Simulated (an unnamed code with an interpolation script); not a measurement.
# Density of states of Cs₂GeF₆: LDA and G₀W₀

Cs₂GeF₆ (space group Fm3̄m, No. 225); a = 8.990 Å. LDA levels and G₀W₀ quasiparticle levels, both computed with an electronic-structure code and interpolated to a dense mesh through Wannier functions; each level is drawn as a Gaussian (σ = 0.21 eV), and only the bands next to the gap are shown, the empty ones as far up as the interpolation can be trusted.

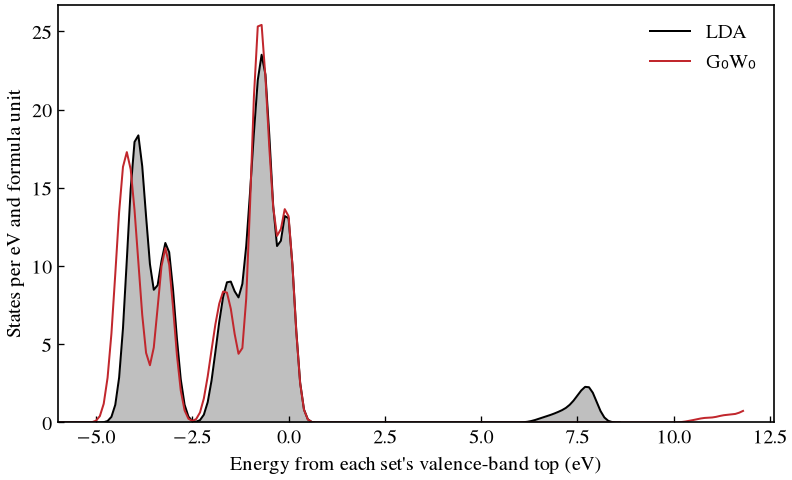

The quasiparticle correction widens the gap from 6.31 to 10.35 eV. Basis and mesh are finite, so the G₀W₀ gap isn't fully converged. It also depends on the LDA levels that it starts from.

Measured cost of this study's runs, whether or not they are used above (LDA, Cs2GeF6, 9 atoms, k-mesh 4×4×4, cutoff 420 eV), all on 1 × NVIDIA H100 80GB HBM3 (shared by up to 6 runs) with 2 threads of AMD EPYC 7R13 (Zen 3), shared host:

| run | empty bands | screening cutoff | frequencies | wall time |
| --- | --- | --- | --- | --- |
| SCF and Wannier overlaps | – | – | – | 34 s |
| G0W0 | 757 | 150 eV | contour deformation | 59 s |
